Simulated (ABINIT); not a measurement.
Run report: BAs, dielectric calculation (part 1 of 2)

BAs (2 atoms in the cell), computed with Kohn-Sham DFT of a periodic cell, PBE, PseudoDojo NC SR PBE v0.4.1 standard, no spin polarisation (ABINIT 10.8.3).

The structure derives from an entry of the Crystallography Open Database.

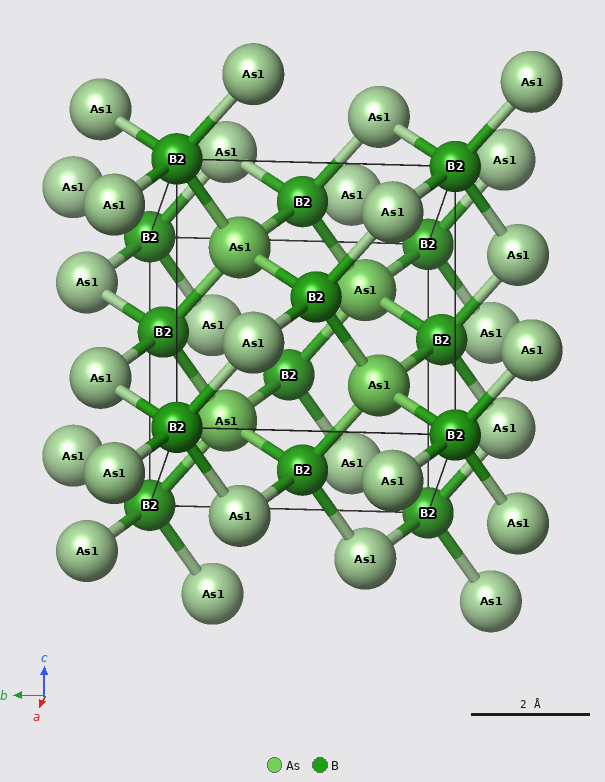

Figure 1. The input geometry (ball-and-stick view of the cell 4 times as large as that of the calculation, set on its symmetry axes, seen at an oblique angle; neighbours outside the cell are drawn fainter; atoms are numbered from 1 in the order of the input). An atom can appear more than once, as a periodic image.

## Summary

```csv
quantity,value
outcome,converged
space group (tolerance 0.01 Å),F-43m (216)
electrons treated,18
free energy,−2966.2962 eV
Fermi energy,6.127 eV
pressure,2.51 GPa
largest force (length of the vector),under 0.001 eV/Å
"ε∞ (xx, yy, zz)","9.97, 9.97, 9.97"
Born charges (mean of the diagonal),As1 (0.51 e); B2 (−0.51 e)
hardware,"4 threads of Arm Neoverse V2, 24 GiB of memory available, shared host"
```

## Notes

The k-point mesh is coarse for a cell of this size, so the results may not be converged.

## Input file
```
# Datasets
ndtset 3

# Pseudopotentials
pp_dirpath "./"
pseudos "As.upf, B.upf"

# Structure
acell 3.3778490937 3.3778490937 3.3778490937 Angstrom
rprim
     0.0000000000     0.7071067812     0.7071067812
     0.7071067812     0.0000000000     0.7071067812
     0.7071067812     0.7071067812     0.0000000000
ntypat 2
znucl 33 5
natom 2
typat 1 2
xred
            3/4            3/4            3/4
            0.0            0.0            0.0

# Plane-wave basis
ecut 40.0

# k points
ngkpt 4 4 4
nshiftk 4
shiftk
     0.5000000000     0.5000000000     0.5000000000
     0.5000000000     0.0000000000     0.0000000000
     0.0000000000     0.5000000000     0.0000000000
     0.0000000000     0.0000000000     0.5000000000

# Exchange and correlation
ixc 11

# Bands and occupations
nband 9
occopt 1

# SCF cycle
nstep 80
diemac 6.0

# Output
prteig 0
prtebands 0
prtwf 0
prtden 0
prtpot 0

# Dataset 1: ground state
kptopt1 1
tolvrs1 1.0e-15
prtwf1 1

# Dataset 2: derivatives of the wave functions by k
iscf2 -3
rfelfd2 2
rfdir2 1 1 1
getwfk2 1
kptopt2 2
nqpt2 1
qpt2 0.0 0.0 0.0
tolwfr2 1.0e-18
prtwf2 1

# Dataset 3: response at q = 0 to electric field
rfelfd3 3
rfdir3 1 1 1
getwfk3 1
getddk3 2
kptopt3 2
nqpt3 1
qpt3 0.0 0.0 0.0
tolvrs3 1.0e-10
```

## File mrgddb.in
```
merged_DDB
BAs
2
runo_DS1_DDB
runo_DS3_DDB
```

## File anaddb.abi
```
ddb_filepath "merged_DDB"
output_file "anaddb.abo"
outdata_prefix "ana"
asr 1
chneut 1
dipdip 1
dieflag 2
enunit 0
```

Run as:
```bash
mpirun --bind-to none -np 4 abinit run.abi > log 2>&1
mrgddb < mrgddb.in > mrgddb.log 2>&1
anaddb anaddb.abi > anaddb.log 2>&1
```

## What the program printed
```
.Version 10.8.3 of ABINIT
 DATASET    1 : space group F-4 3 m (#216); Bravais cF (face-center cubic)
================================================================================
 Values of the parameters that define the memory need for DATASET  1.
     intxc =       0    ionmov =       0      iscf =       7    lmnmax =       6
     lnmax =       6     mgfft =      40  mpssoang =       3    mqgrid =    3001
     natom =       2  nloc_mem =       1    nspden =       1   nspinor =       1
    nsppol =       1      nsym =      24    n1xccc =    2501    ntypat =       2
    occopt =       1   xclevel =       2
       mpw =        2229          nfft =       64000          nkpt =          10
================================================================================
================================================================================

 DATASET    2 : space group F-4 3 m (#216); Bravais cF (face-center cubic)
================================================================================
 Values of the parameters that define the memory need for DATASET  2 (RF).
     intxc =       0      iscf =      -3    lmnmax =       6     lnmax =       6
     mgfft =      40  mpssoang =       3    mqgrid =    3001     natom =       2
  nloc_mem =       1    nspden =       1   nspinor =       1    nsppol =       1
      nsym =      24    n1xccc =    2501    ntypat =       2    occopt =       1
   xclevel =       2
      nfft =       64000          nkpt =         128
================================================================================
================================================================================

 DATASET    3 : space group F-4 3 m (#216); Bravais cF (face-center cubic)
================================================================================
 Values of the parameters that define the memory need for DATASET  3 (RF).
     intxc =       0      iscf =       7    lmnmax =       6     lnmax =       6
     mgfft =      40  mpssoang =       3    mqgrid =    3001     natom =       2
  nloc_mem =       1    nspden =       1   nspinor =       1    nsppol =       1
      nsym =      24    n1xccc =    2501    ntypat =       2    occopt =       1
   xclevel =       2
      nfft =       64000          nkpt =         128
================================================================================
================================================================================

--------------------------------------------------------------------------------
------------- Echo of variables that govern the present computation ------------
--------------------------------------------------------------------------------
 -outvars: echo values of preprocessed input variables --------
            acell      6.3832096817E+00  6.3832096817E+00  6.3832096817E+00 Bohr
              amu      7.49215900E+01  1.08110000E+01
           diemac      6.00000000E+00
             ecut      4.00000000E+01 Hartree
           getddk1          0
           getddk2          0
           getddk3          2
           getwfk1          0
           getwfk2          1
           getwfk3          1
             iscf1          7
             iscf2         -3
             iscf3          7
              ixc          11
           jdtset        1    2    3
                       outvar_i_n : Printing only first  50 k-points.
           kptopt1          1
           kptopt2          2
           kptopt3          2
         kptrlatt        4   -4    4     -4    4    4     -4   -4    4
          kptrlen      3.61088868E+01
            natom           2
            nband1          9
            nband2          9
            nband3          9
           ndtset           3
            ngfft          40      40      40
             nkpt1         10
             nkpt2        128
             nkpt3        128
             nqpt1          0
             nqpt2          1
             nqpt3          1
            nstep          80
             nsym          24
           ntypat           2
        optdriver1          0
        optdriver2          1
        optdriver3          1
           prtden           0
        prtebands           0
           prteig           0
            prtwf1          1
            prtwf2          1
            prtwf3          0
           rfelfd1          0
           rfelfd2          2
           rfelfd3          3
            rprim      0.0000000000E+00  7.0710678120E-01  7.0710678120E-01
                       7.0710678120E-01  0.0000000000E+00  7.0710678120E-01
                       7.0710678120E-01  7.0710678120E-01  0.0000000000E+00
           shiftk      5.00000000E-01  5.00000000E-01  5.00000000E-01
          spgroup         216
           tolvrs1     1.00000000E-15
           tolvrs2     0.00000000E+00
           tolvrs3     1.00000000E-10
           tolwfr1     0.00000000E+00
           tolwfr2     1.00000000E-18
           tolwfr3     0.00000000E+00
            typat      1  2
                       outvars : Printing only first  50 k-points.
           xangst      3.5827500000E+00  3.5827500000E+00  3.5827500000E+00
                       0.0000000000E+00  0.0000000000E+00  0.0000000000E+00
            xcart      6.7704162777E+00  6.7704162777E+00  6.7704162777E+00
                       0.0000000000E+00  0.0000000000E+00  0.0000000000E+00
             xred      7.5000000000E-01  7.5000000000E-01  7.5000000000E-01
                       0.0000000000E+00  0.0000000000E+00  0.0000000000E+00
            znucl       33.00000    5.00000

================================================================================

 chkinp: Checking input parameters for consistency, jdtset=   1.

 chkinp: Checking input parameters for consistency, jdtset=   2.

 chkinp: Checking input parameters for consistency, jdtset=   3.

================================================================================
== DATASET  1 ==================================================================

--- !DatasetInfo
iteration_state: {dtset: 1, }
dimensions: {natom: 2, nkpt: 10, mband: 9, nsppol: 1, nspinor: 1, nspden: 1, mpw: 2229, }
cutoff_energies: {ecut:  40.0, pawecutdg:  -1.0, }
electrons: {nelect:   1.80000000E+01, charge:   0.00000000E+00, occopt:   1.00000000E+00, tsmear:   1.00000000E-02, }
meta: {optdriver: 0, ionmov: 0, optcell: 0, iscf: 7, paral_kgb: 0, }
...

 Exchange-correlation functional for the present dataset will be:
  GGA: Perdew-Burke-Ernzerhof functional - ixc=11
  J.P.Perdew, K.Burke, M.Ernzerhof, PRL 77, 3865 (1996)

 Real(R)+Recip(G) space primitive vectors, cartesian coordinates (Bohr,Bohr^-1):
 R(1)=  0.0000000  4.5136109  4.5136109  G(1)= -0.1107761  0.1107761  0.1107761
 R(2)=  4.5136109  0.0000000  4.5136109  G(2)=  0.1107761 -0.1107761  0.1107761
 R(3)=  4.5136109  4.5136109  0.0000000  G(3)=  0.1107761  0.1107761 -0.1107761
 Unit cell volume ucvol=  1.8390873E+02 bohr^3
 Angles (23,13,12)=  6.00000000E+01  6.00000000E+01  6.00000000E+01 degrees

 getcut: wavevector=  0.0000  0.0000  0.0000  ngfft=  40  40  40
         ecut(hartree)=     40.000   => boxcut(ratio)=   2.20103

 getcut : COMMENT -
  Note that boxcut > 2.2 ; recall that boxcut=Gcut(box)/Gcut(sphere) = 2
  is sufficient for exact treatment of convolution.
  Such a large boxcut is a waste : you could raise ecut
  e.g. ecut=   48.445285 Hartrees makes boxcut=2

--- Pseudopotential description ------------------------------------------------
- pspini: atom type   1  psp file is ./As.upf
  33.00000  15.00000  171031                  znucl, zion, pspdat
12 -101130 2 -1 1358                          pspcod,pspxc,lmax,lloc,mmax
     nproj     2     2     2

- pspini: atom type   2  psp file is ./B.upf
   5.00000   3.00000  171031                  znucl, zion, pspdat
12 -101130 1 -1 1534                          pspcod,pspxc,lmax,lloc,mmax
     nproj     2     2     0

   5.81353049E+02                                ecore*ucvol(ha*bohr**3)
--------------------------------------------------------------------------------

================================================================================

--- !BeginCycle
iteration_state: {dtset: 1, }
solver: {iscf: 7, nstep: 80, nline: 4, wfoptalg: 0, }
tolerances: {tolvrs: 1.00E-15, }
...

     iter   Etot(hartree)      deltaE(h)  residm     vres2
 ETOT  1  -105.52132337991    -1.055E+02 1.892E+00 1.829E+03
 ETOT  2  -108.60859303241    -3.087E+00 4.513E-02 3.214E+03
 ETOT  3  -108.95712116874    -3.485E-01 4.815E-03 4.106E+02
 ETOT  4  -108.94857699359     8.544E-03 5.802E-05 4.826E+02
 ETOT  5  -109.00719681736    -5.862E-02 5.639E-04 1.703E+01
 ETOT  6  -109.00919097591    -1.994E-03 8.768E-05 1.487E+00
 ETOT  7  -109.00936319621    -1.722E-04 5.831E-06 9.571E-02
 ETOT  8  -109.00937344917    -1.025E-05 9.849E-08 1.590E-02
 ETOT  9  -109.00937539154    -1.942E-06 2.707E-08 2.153E-05
 ETOT 10  -109.00937539668    -5.144E-09 7.400E-10 4.517E-06
 ETOT 11  -109.00937539706    -3.819E-10 4.931E-11 4.873E-08
 ETOT 12  -109.00937539707    -9.408E-12 9.525E-13 4.739E-09
 ETOT 13  -109.00937539707    -5.826E-13 2.488E-14 3.062E-11
 ETOT 14  -109.00937539707    -1.691E-12 2.815E-16 1.282E-12
 ETOT 15  -109.00937539707     1.819E-12 1.029E-17 1.437E-13
 ETOT 16  -109.00937539707    -1.606E-12 7.584E-19 7.735E-16

 At SCF step   16       vres2   =  7.73E-16 < tolvrs=  1.00E-15 =>converged.

 Cartesian components of stress tensor (hartree/bohr^3)
  sigma(1 1)= -8.51665062E-05  sigma(3 2)=  0.00000000E+00
  sigma(2 2)= -8.51665062E-05  sigma(3 1)=  0.00000000E+00
  sigma(3 3)= -8.51665062E-05  sigma(2 1)=  0.00000000E+00

--- !ResultsGS
iteration_state: {dtset: 1, }
comment   : Summary of ground state results
lattice_vectors:
- [  0.0000000,   4.5136109,   4.5136109, ]
- [  4.5136109,   0.0000000,   4.5136109, ]
- [  4.5136109,   4.5136109,   0.0000000, ]
lattice_lengths: [   6.38321,    6.38321,    6.38321, ]
lattice_angles: [ 60.000,  60.000,  60.000, ] # degrees, (23, 13, 12)
lattice_volume:   1.8390873E+02
convergence: {deltae: -1.606E-12, res2:  7.735E-16, residm:  7.584E-19, diffor: null, }
etotal    :  -1.09009375E+02
entropy   :   0.00000000E+00
fermie    :   2.25157144E-01
cartesian_stress_tensor: # hartree/bohr^3
- [ -8.51665062E-05,   0.00000000E+00,   0.00000000E+00, ]
- [  0.00000000E+00,  -8.51665062E-05,   0.00000000E+00, ]
- [  0.00000000E+00,   0.00000000E+00,  -8.51665062E-05, ]
pressure_GPa:   2.5057E+00
xred      :
- [  7.5000E-01,   7.5000E-01,   7.5000E-01, As]
- [  0.0000E+00,   0.0000E+00,   0.0000E+00,  B]
cartesian_forces: # hartree/bohr
- [ -1.86425383E-30,  -1.86425383E-30,   5.59276149E-30, ]
- [  1.86425383E-30,   1.86425383E-30,  -5.59276149E-30, ]
force_length_stats: {min:   6.18303047E-30, max:   6.18303047E-30, mean:   6.18303047E-30, }
...

 Integrated electronic density in atomic spheres:
 ------------------------------------------------
 Atom  Sphere_radius  Integrated_density
    1        2.00000         12.48087415
    2        2.00000          2.57125803
================================================================================

 ----iterations are completed or convergence reached----

 Mean square residual over all n,k,spin=   67.696E-21; max=  75.843E-20
 reduced coordinates (array xred) for    2 atoms
       0.750000000000      0.750000000000      0.750000000000
       0.000000000000      0.000000000000      0.000000000000
 rms dE/dt=  2.3800E-29; max dE/dt=  3.3658E-29; dE/dt below (all hartree)
    1       0.000000000000      0.000000000000      0.000000000000
    2       0.000000000000      0.000000000000     -0.000000000000

 cartesian coordinates (angstrom) at end:
    1      3.58275000003832     3.58275000003832     3.58275000003832
    2      0.00000000000000     0.00000000000000     0.00000000000000

 cartesian forces (hartree/bohr) at end:
    1     -0.00000000000000    -0.00000000000000     0.00000000000000
    2      0.00000000000000     0.00000000000000    -0.00000000000000
 frms,max,avg= 3.5697743E-30 5.5927615E-30   0.000E+00  0.000E+00  0.000E+00 h/b

 cartesian forces (eV/Angstrom) at end:
    1     -0.00000000000000    -0.00000000000000     0.00000000000000
    2      0.00000000000000     0.00000000000000    -0.00000000000000
 frms,max,avg= 1.8356518E-28 2.8759136E-28   0.000E+00  0.000E+00  0.000E+00 e/A
 length scales=  6.383209681739  6.383209681739  6.383209681739 bohr
              =  3.377849093700  3.377849093700  3.377849093700 angstroms
 Fermi (or HOMO) energy (hartree) =   0.22516   Average Vxc (hartree)=  -0.41172
 Eigenvalues (hartree) for nkpt=  10  k points:
 kpt#   1, nband=  9, wtk=  0.09375, kpt= -0.1250 -0.2500  0.0000 (reduced coord)
  -1.07853   -1.07834   -1.07834   -1.07785   -1.07774   -0.29057    0.09564    0.17147
   0.18108
 prteigrs : prtvol=0 or 1, do not print more k-points.

--- !EnergyTerms
iteration_state     : {dtset: 1, }
comment             : Components of total free energy in Hartree
kinetic             :  7.83057795520430E+01
hartree             :  3.04856616098795E+01
xc                  : -2.50088808502228E+01
Ewald energy        : -6.34210613324058E+01
psp_core            :  3.16109552447052E+00
local_psp           : -8.02199073427872E+01
non_local_psp       : -5.23120625580511E+01
total_energy        : -1.09009375397074E+02
total_energy_eV     : -2.96629621836291E+03
band_energy         : -1.07821168230143E+01
...

 Cartesian components of stress tensor (hartree/bohr^3)
  sigma(1 1)= -8.51665062E-05  sigma(3 2)=  0.00000000E+00
  sigma(2 2)= -8.51665062E-05  sigma(3 1)=  0.00000000E+00
  sigma(3 3)= -8.51665062E-05  sigma(2 1)=  0.00000000E+00

-Cartesian components of stress tensor (GPa)         [Pressure=  2.5057E+00 GPa]
- sigma(1 1)= -2.50568512E+00  sigma(3 2)=  0.00000000E+00
- sigma(2 2)= -2.50568512E+00  sigma(3 1)=  0.00000000E+00
- sigma(3 3)= -2.50568512E+00  sigma(2 1)=  0.00000000E+00

================================================================================
== DATASET  2 ==================================================================

--- !DatasetInfo
iteration_state: {dtset: 2, }
dimensions: {natom: 2, nkpt: 128, mband: 9, nsppol: 1, nspinor: 1, nspden: 1, mpw: 2229, }
cutoff_energies: {ecut:  40.0, pawecutdg:  -1.0, }
electrons: {nelect:   1.80000000E+01, charge:   0.00000000E+00, occopt:   1.00000000E+00, tsmear:   1.00000000E-02, }
meta: {optdriver: 1, rfelfd: 2, }
...

 mkfilename : getwfk/=0, take file _WFK from output of DATASET   1.

 Exchange-correlation functional for the present dataset will be:
  GGA: Perdew-Burke-Ernzerhof functional - ixc=11
  J.P.Perdew, K.Burke, M.Ernzerhof, PRL 77, 3865 (1996)
```
